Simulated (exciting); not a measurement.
# SrMg: 7 runs along one coordinate

System: SrMg (Pm-3m, 2 atoms in the cell).
Method: Kohn-Sham DFT of a periodic cell, PBEsol, all-electron LAPW+lo, shipped species files, no spin polarisation (exciting sodium).

The 7 runs differ only in the geometry, by an even scaling of the cell at fixed fractional positions. The structure derives from an entry of the Crystallography Open Database.

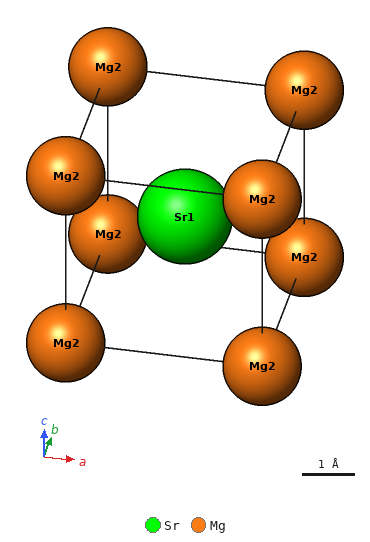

Figure 1. The structure of run 4 (spheres-only view of the cell of the calculation, seen at an oblique angle; atoms are numbered from 1 in the order of the input).

**Input of run 4**
```
<input>
  <title>SrMg</title>
  <structure speciespath="./" tshift="false">
    <crystal scale="1">
      <basevect>7.369931886041 0.000000000000 0.000000000000</basevect>
      <basevect>0.000000000000 7.369931886041 0.000000000000</basevect>
      <basevect>0.000000000000 0.000000000000 7.369931886041</basevect>
    </crystal>
    <species speciesfile="Sr.xml" rmt="2.3">
      <atom coord="0.500000000000 0.500000000000 0.500000000000"/>
    </species>
    <species speciesfile="Mg.xml" rmt="2">
      <atom coord="0.000000000000 0.000000000000 0.000000000000"/>
    </species>
  </structure>
  <groundstate do="fromscratch" ngridk="7 7 7" rgkmax="7.8" gmaxvr="14" lmaxapw="10" lmaxmat="10" lmaxvr="8" xctype="GGA_PBE_SOL" stype="Fermi Dirac" swidth="0.00183747" nempty="10" ValenceRelativity="iora*" epsengy="1e-05" epspot="1e-05" maxscl="60" tforce="true" outputlevel="normal"/>
</input>
```

Command:
```bash
OMP_NUM_THREADS=1 exciting_smp
```

Lattice vectors (Å) and fractional positions of run 4:
```
   3.900000    0.000000    0.000000
   0.000000    3.900000    0.000000
   0.000000    0.000000    3.900000
Sr  0.500000  0.500000  0.500000
Mg  0.000000  0.000000  0.000000
```

Run 2 has the same physical settings and fractional positions; its lattice vectors (Å) are:
```
   3.847291    0.000000    0.000000
   0.000000    3.847291    0.000000
   0.000000    0.000000    3.847291
```

**Results, with one run withheld**

| run | volume per atom (Å³) | free energy per atom, from the lowest run given (meV) |
| --- | --- | --- |
| 1 | 27.880 | 113.03 |
| 2 | 28.473 | ? |
| 3 | 29.066 | 63.98 |
| 4 | 29.659 | 43.98 |
| 5 | 30.253 | 27.40 |
| 6 | 30.846 | 12.47 |
| 7 | 31.439 | 0.00 |

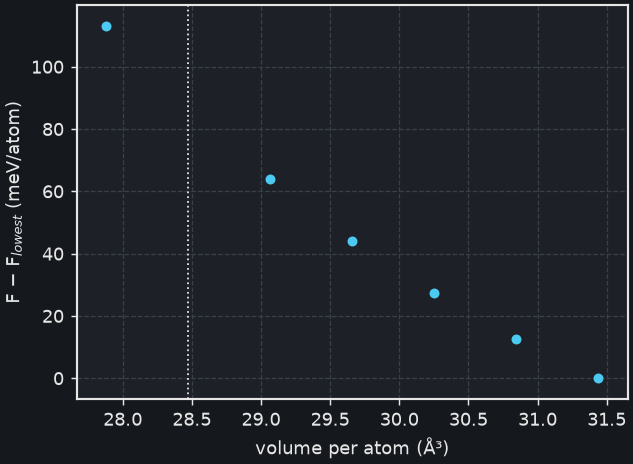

Figure 2. Free energy per atom of the runs given; the dotted line marks run 2.

What should run 2 give?

A cubic polynomial in V^(−2/3) (the Birch–Murnaghan form), fitted to the 6 runs given, misses them by at most 0.22 meV per atom. With x = V^(−2/3) − 0.10399 Å⁻², it reads F = 39.326 + 12733 x + 5.3109e+05 x² + 8.1368e+06 x³ (meV per atom). At run 2 it gives 86.68 meV per atom, and the run itself gives 86.77. The fit has no minimum inside this range.

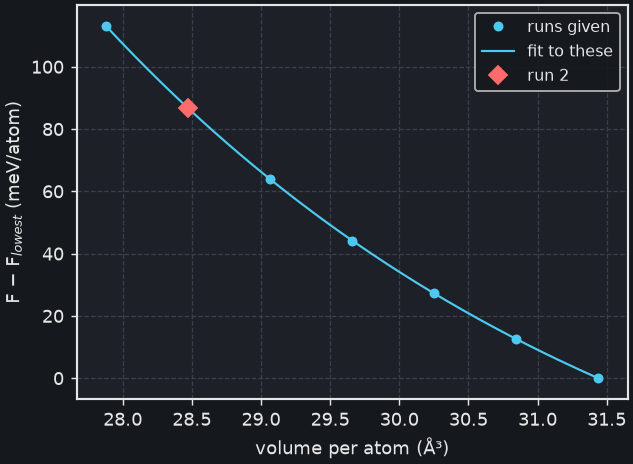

Figure 3. The fit and the withheld run.

**Some lines of the output (run 2)**
```
[...]
 Absolute change in total energy   (target) :  0.274816E-03  ( 0.100000E-04)
 Total energy                               :     -3377.83894439
 Fermi energy                               :         0.19768310
 DOS at Fermi energy (states/Ha/cell)       :        54.91126306
 Absolute change in total energy   (target) :  0.531329E-04  ( 0.100000E-04)
 Total energy                               :     -3377.83894070
 Fermi energy                               :         0.19768311
 DOS at Fermi energy (states/Ha/cell)       :        54.91126144
 Absolute change in total energy   (target) :  0.368727E-05  ( 0.100000E-04)
 Total energy                               :     -3377.83894023
 DOS at Fermi energy (states/Ha/cell)       :        54.91126640
 Absolute change in total energy   (target) :  0.467199E-06  ( 0.100000E-04)
 Total energy                               :     -3377.83894104
 DOS at Fermi energy (states/Ha/cell)       :        54.91126814
```

Wall times with 2 atoms in the input: PBEsol equation of state (6 runs), 2.3 to 3.6 min each; PBEsol single point, 3.4 min. They ran on one thread of Intel Xeon at 2.5 GHz (Skylake/Cascade Lake). This isn't a like-for-like benchmark. The hosts were shared with other jobs, which can slow a run.
